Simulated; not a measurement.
# CH9NSi2: a spread of methods and bases

Aim: run CH9NSi2 under a spread of inputs, and see what each costs and gives.

Program: an electronic-structure code, Gaussian basis. Level of theory: the settings change from run to run. These are calculated values, not measurements.

## 1. The relaxed structure

The geometry comes from an earlier relaxation with PBE0-D4 in a triple-zeta def2 set; it is a stationary point, not always the lowest conformer.

13 atoms, charge 0, spin multiplicity 1.

Atoms are counted from 1 here; the program's logs count them from 0.

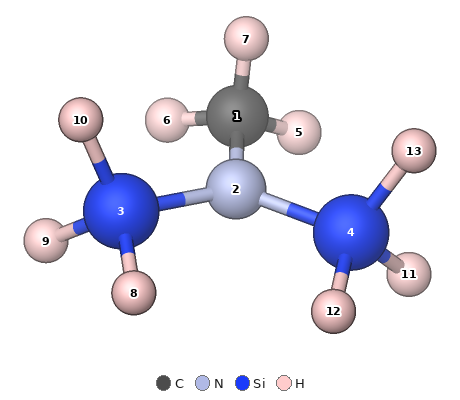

The geometry (carbon dark grey, nitrogen light blue, silicon blue, hydrogen pink); atoms are numbered from 1 in the order of the file.

## 2. LC-wPBE/6-31G

Options: charge +1, multiplicity 2, restricted open-shell orbitals.

Input file in.yaml:

```yaml
crystal:
  periodic: [false, false, false]
  atoms:
    - {symbol: C, position_ang: [-0.311085, 1.254296, -0.765493]}
    - {symbol: N, position_ang: [-0.077225, 0.031221, -0.000246]}
    - {symbol: Si, position_ang: [0.489389, 0.221732, 1.618151]}
    - {symbol: Si, position_ang: [-0.188676, -1.459376, -0.861815]}
    - {symbol: H, position_ang: [-1.071306, 1.091313, -1.536035]}
    - {symbol: H, position_ang: [-0.681522, 2.054075, -0.116378]}
    - {symbol: H, position_ang: [0.596983, 1.617203, -1.260908]}
    - {symbol: H, position_ang: [0.550524, -1.115188, 2.257746]}
    - {symbol: H, position_ang: [-0.437825, 1.115757, 2.366636]}
    - {symbol: H, position_ang: [1.840294, 0.851842, 1.676077]}
    - {symbol: H, position_ang: [-1.508538, -1.538559, -1.548044]}
    - {symbol: H, position_ang: [-0.037697, -2.575469, 0.103441]}
    - {symbol: H, position_ang: [0.856983, -1.583648, -1.918433]}
basis:
  gaussian: {orbitals: 6-31G}
total_charge: 1
magnetization: {spin_polarized: false, initial_magnetization: 1}
hamiltonian: {xc: {name: LC-wPBE}}
```

Started as:

```bash
$ dft run in.yaml --threads 4 --pin off --events-out ev --progress --plain --max-ram 10444MiB
```

The program printed:

```text
Functional definition: LC-wPBE
  name "LC-wPBE"
  cite "Vydrov & Scuseria, J. Chem. Phys. 125, 234109 (2006) doi:10.1063/1.2409292"
  cite "Heyd & Scuseria, J. Chem. Phys. 120, 7274 (2004) doi:10.1063/1.1668634"
  cite "Ernzerhof & Perdew, J. Chem. Phys. 109, 3313 (1998) doi:10.1063/1.476928"
  cite "Perdew, Burke & Ernzerhof, Phys. Rev. Lett. 77, 3865 (1996) doi:10.1103/PhysRevLett.77.3865"
  parent pbe
  parameter omega = 0.4/bohr
  exchange = pbe_x_sr(omega) + exact_x_lr(omega)
  correlation = pbe_c
827 factors; integrals over basis functions are off by at most 1.8e-4 eV
391 factors; integrals over basis functions are off by at most 1.1e-5 eV
mean field evaluation 1: about -18402.4496 eV, gradient 5.2e1 eV
mean field evaluation 2: about -18402.4369 eV, gradient 5.2e1 eV
mean field evaluation 4: about -18409.6873 eV, gradient 4.4e0 eV
mean field evaluation 8: about -18409.9129 eV, gradient 1.2e-1 eV
mean field evaluation 16: about -18409.9126 eV, gradient 4.5e-5 eV
mean field -18409.91257916 eV, -676.5518085970 hartree, gradient 4.5e-5 eV, S^2 0.750000; 0 other end points of the search recorded, 0 dependent functions left out
reference -18409.91257916 eV, -676.5518085973 hartree; 25, 24 occupied and 37, 38 virtual orbitals, 827 factors
Total energy: -18409.91257916 eV, -676.5518085973 hartree
```

Run time: 1.4 s. Hardware: 4 threads of Intel Xeon Platinum 8488C, shared host.

## 3. PBEsol/6-31++G**

This run has multiplicity 3.

Edit in.yaml of step 2 so:

```diff
@@ -17,5 +17,4 @@
 basis:
-  gaussian: {orbitals: 6-31G}
-total_charge: 1
-magnetization: {spin_polarized: false, initial_magnetization: 1}
-hamiltonian: {xc: {name: LC-wPBE}}
+  gaussian: {orbitals: "6-31++G**"}
+magnetization: {spin_polarized: true, initial_magnetization: 2}
+hamiltonian: {xc: {name: PBEsol}}
```

The command is unchanged.

The program printed:

```text
Functional definition: PBEsol
  name "PBEsol"
  cite "Perdew et al., Phys. Rev. Lett. 100, 136406 (2008) doi:10.1103/PhysRevLett.100.136406"
  cite "Perdew, Burke & Ernzerhof, Phys. Rev. Lett. 77, 3865 (1996) doi:10.1103/PhysRevLett.77.3865"
  parent pbesol
  exchange = pbesol_x
  correlation = pbesol_c
1426 factors; their error is unknown
mean field evaluation 1: about -18354.3061 eV, gradient 5.8e1 eV
mean field evaluation 2: about -18256.5285 eV, gradient 1.4e2 eV
mean field evaluation 4: about -18369.3775 eV, gradient 2.1e1 eV
mean field evaluation 8: about -18371.3888 eV, gradient 3.5e-1 eV
mean field evaluation 16: about -18371.3328 eV, gradient 1.7e-3 eV
mean field evaluation 32: about -18366.9562 eV, gradient 1.4e1 eV
mean field -18371.33280573 eV, -675.1340280741 hartree, gradient 1.4e-5 eV, S^2 2.002737; 5 other end points of the search recorded, 0 dependent functions left out
reference -18371.33289780 eV, -675.1340314575 hartree; 26, 24 occupied and 112, 114 virtual orbitals, 1426 factors
Total energy: -18371.33289780 eV, -675.1340314575 hartree
```

It took 4.6 s on 4 threads of Intel Xeon Platinum 8488C, shared host; peak memory 0.29 GiB.

⟨S²⟩ 2.003.

## 4. HF/x2c-TZVPPall

This run has atoms shaken by 0.08 Å, high accuracy.

Input file in.yaml:

```yaml
crystal:
  periodic: [false, false, false]
  atoms:
    - {symbol: C, position_ang: [-0.294897, 1.267783, -0.664531]}
    - {symbol: N, position_ang: [-0.124601, 0.140000, 0.003691]}
    - {symbol: Si, position_ang: [0.418868, 0.216292, 1.616159]}
    - {symbol: Si, position_ang: [-0.119581, -1.495952, -0.726797]}
    - {symbol: H, position_ang: [-0.986398, 1.064643, -1.541690]}
    - {symbol: H, position_ang: [-0.711415, 2.070074, 0.004783]}
    - {symbol: H, position_ang: [0.629454, 1.545026, -1.196039]}
    - {symbol: H, position_ang: [0.547859, -1.057218, 2.092438]}
    - {symbol: H, position_ang: [-0.536101, 1.011481, 2.287782]}
    - {symbol: H, position_ang: [1.943333, 0.782462, 1.612604]}
    - {symbol: H, position_ang: [-1.277733, -1.634361, -1.647614]}
    - {symbol: H, position_ang: [-0.075513, -2.518259, 0.164680]}
    - {symbol: H, position_ang: [0.800759, -1.563080, -1.810101]}
basis:
  gaussian: {orbitals: x2c-TZVPPall}
hamiltonian: {xc: {name: HF}}
accuracy: high
```

Same command.

The program printed:

```text
Functional definition: HF
  name "HF"
  cite "Fock, Z. Phys. 61, 126 (1930) doi:10.1007/BF01340294"
  parent pbe
  exchange = exact_x
  correlation = 0
4901 factors; integrals over basis functions are off by at most 1.4e-8 eV
mean field evaluation 1: about -18409.8278 eV, gradient 3.9e1 eV
mean field evaluation 2: about -18410.0959 eV, gradient 3.9e1 eV
mean field evaluation 4: about -18414.0024 eV, gradient 4.7e0 eV
mean field evaluation 8: about -18414.0771 eV, gradient 1.8e-1 eV
mean field evaluation 16: about -18414.0773 eV, gradient 1.9e-8 eV
mean field -18414.07727072 eV, -676.7048581889 hartree, gradient 1.9e-8 eV, S^2 0.000000; 0 other end points of the search recorded, 0 dependent functions left out
reference -18414.07727072 eV, -676.7048581889 hartree; 25, 25 occupied and 247, 247 virtual orbitals, 4901 factors
Total energy: -18414.07727072 eV, -676.7048581889 hartree
Relativity: scalar
```

It took 15 s on 4 threads of Intel Xeon Platinum 8488C, shared host; peak memory 2.2 GiB.

## 5. CAM-B3LYP/def2-TZVPD

This run has unrestricted orbitals, D3(BJ) dispersion.

Input file in.yaml:

```yaml
crystal:
  periodic: [false, false, false]
  atoms:
    - {symbol: C, position_ang: [-0.311085, 1.254296, -0.765493]}
    - {symbol: N, position_ang: [-0.077225, 0.031221, -0.000246]}
    - {symbol: Si, position_ang: [0.489389, 0.221732, 1.618151]}
    - {symbol: Si, position_ang: [-0.188676, -1.459376, -0.861815]}
    - {symbol: H, position_ang: [-1.071306, 1.091313, -1.536035]}
    - {symbol: H, position_ang: [-0.681522, 2.054075, -0.116378]}
    - {symbol: H, position_ang: [0.596983, 1.617203, -1.260908]}
    - {symbol: H, position_ang: [0.550524, -1.115188, 2.257746]}
    - {symbol: H, position_ang: [-0.437825, 1.115757, 2.366636]}
    - {symbol: H, position_ang: [1.840294, 0.851842, 1.676077]}
    - {symbol: H, position_ang: [-1.508538, -1.538559, -1.548044]}
    - {symbol: H, position_ang: [-0.037697, -2.575469, 0.103441]}
    - {symbol: H, position_ang: [0.856983, -1.583648, -1.918433]}
basis:
  gaussian: {orbitals: def2-TZVPD}
magnetization: {spin_polarized: true, initial_magnetization: 0}
hamiltonian: {xc: {name: CAM-B3LYP}, dispersion: d3bj}
```

The command is unchanged.

The program printed (excerpt; [...] marks lines left out):

```text
Functional definition: CAM-B3LYP
  name "CAM-B3LYP"
  cite "Yanai, Tew & Handy, Chem. Phys. Lett. 393, 51 (2004) doi:10.1016/j.cplett.2004.06.011"
  cite "Iikura, Tsuneda, Yanai & Hirao, J. Chem. Phys. 115, 3540 (2001) doi:10.1063/1.1383587"
  cite "Becke, Phys. Rev. A 38, 3098 (1988) doi:10.1103/PhysRevA.38.3098"
  cite "Lee, Yang & Parr, Phys. Rev. B 37, 785 (1988) doi:10.1103/PhysRevB.37.785"
  cite "Vosko, Wilk & Nusair, Can. J. Phys. 58, 1200 (1980) doi:10.1139/p80-159"
[...]
  # Exact exchange under (alpha + beta erf(omega r))/r, Becke's under what is left of 1/r.
[...]
1380 factors; their error is unknown
641 factors; integrals over basis functions are off by at most 5.2e-6 eV
[...]
mean field -18430.24724460 eV, -677.2990937686 hartree, gradient 5.1e-5 eV, S^2 0.000000; 0 other end points of the search recorded, 0 dependent functions left out
reference -18430.24740108 eV, -677.2990995193 hartree; 25, 25 occupied and 216, 216 virtual orbitals, 1380 factors
Total energy: -18430.49739980 eV, -677.3082868030 hartree
```

Run time: 7.5 s. Hardware: 4 threads of Intel Xeon Platinum 8488C, shared host; peak memory 1.1 GiB.

⟨S²⟩ 0.000.

## 6. wB97X/aug-cc-pVDZ

Edit in.yaml of step 5 so:

```diff
@@ -17,4 +17,4 @@
 basis:
-  gaussian: {orbitals: def2-TZVPD}
-magnetization: {spin_polarized: true, initial_magnetization: 0}
-hamiltonian: {xc: {name: CAM-B3LYP}, dispersion: d3bj}
+  gaussian: {orbitals: aug-cc-pVDZ}
+hamiltonian: {xc: {name: wB97X}}
+output: {forces: true}
```

Same command.

The program printed (excerpt; [...] marks lines left out):

```text
Functional definition: wB97X
  name "wB97X"
  cite "Chai & Head-Gordon, J. Chem. Phys. 128, 084106 (2008) doi:10.1063/1.2834918"
  cite "Becke, J. Chem. Phys. 107, 8554 (1997) doi:10.1063/1.475007"
[...]
  # The coefficients of nought are those of the uniform gas.
[...]
      + exact_x_lr(omega)
[...]
      + integral(e_c_pw_opposite_spin*poly(b97_u_opposite, 1, cos1, cos2, cos3, cos4))
1777 factors; integrals over basis functions are off by at most 5.4e-4 eV
774 factors; integrals over basis functions are off by at most 3.9e-6 eV
[...]
mean field -18428.47958397 eV, -677.2341334388 hartree, gradient 3.1e-5 eV, S^2 0.000000; 0 other end points of the search recorded, 0 dependent functions left out
[...]
reference -18428.47948650 eV, -677.2341298567 hartree; 25, 25 occupied and 156, 156 virtual orbitals, 1777 factors
Total energy: -18428.47948650 eV, -677.2341298567 hartree
[...]
Atom 3 at    -0.188676    -1.459376    -0.861815 Å, force    -0.046466    -0.611397    -0.361008 eV/Å
Atom 4 at    -1.071306     1.091313    -1.536035 Å, force    -0.148660    -0.019284    -0.147455 eV/Å
Atom 5 at    -0.681522     2.054075    -0.116378 Å, force    -0.076708     0.158623     0.114821 eV/Å
Atom 6 at     0.596983     1.617203    -1.260908 Å, force     0.179898     0.076674    -0.101336 eV/Å
Atom 7 at     0.550524    -1.115188     2.257746 Å, force     0.005526    -0.157105     0.075781 eV/Å
Atom 8 at    -0.437825     1.115757     2.366636 Å, force    -0.111014     0.100218     0.077399 eV/Å
Atom 9 at     1.840294     0.851842     1.676077 Å, force     0.157915     0.075942    -0.012613 eV/Å
Atom 10 at    -1.508538    -1.538559    -1.548044 Å, force    -0.152641    -0.001562    -0.071993 eV/Å
Atom 11 at    -0.037697    -2.575469     0.103441 Å, force     0.016277    -0.131191     0.113584 eV/Å
Atom 12 at     0.856983    -1.583648    -1.918433 Å, force     0.129519     0.003178    -0.119151 eV/Å
Dipole moment:    -0.032692     0.140890    -0.086511 e Å
```

Run time: 8 s. Hardware: 4 threads of Intel Xeon Platinum 8488C, shared host; peak memory 0.8 GiB.

Largest force 0.712 eV/Å, dipole 0.81 D.

## 7. LC-wPBE/STO-3G

Edit in.yaml of step 6 so:

```diff
@@ -17,4 +17,3 @@
 basis:
-  gaussian: {orbitals: aug-cc-pVDZ}
-hamiltonian: {xc: {name: wB97X}}
-output: {forces: true}
+  gaussian: {orbitals: STO-3G}
+hamiltonian: {xc: {name: LC-wPBE}}
```

Same command.

The program printed (excerpt; [...] marks lines left out):

```text
Functional definition: LC-wPBE
  name "LC-wPBE"
  cite "Vydrov & Scuseria, J. Chem. Phys. 125, 234109 (2006) doi:10.1063/1.2409292"
  cite "Heyd & Scuseria, J. Chem. Phys. 120, 7274 (2004) doi:10.1063/1.1668634"
  cite "Ernzerhof & Perdew, J. Chem. Phys. 109, 3313 (1998) doi:10.1063/1.476928"
  cite "Perdew, Burke & Ernzerhof, Phys. Rev. Lett. 77, 3865 (1996) doi:10.1103/PhysRevLett.77.3865"
  parent pbe
[...]
457 factors; integrals over basis functions are off by at most 3.1e-5 eV
224 factors; integrals over basis functions are off by at most 2.6e-6 eV
[...]
mean field -18206.84376116 eV, -669.0891671806 hartree, gradient 2.9e-5 eV, S^2 0.000000; 0 other end points of the search recorded, 0 dependent functions left out
reference -18206.84376116 eV, -669.0891671808 hartree; 25, 25 occupied and 12, 12 virtual orbitals, 457 factors
Total energy: -18206.84376116 eV, -669.0891671808 hartree
```

Wall time 0.6 s (4 threads of Intel Xeon Platinum 8488C, shared host).

(Continued in part 2 of 2.)
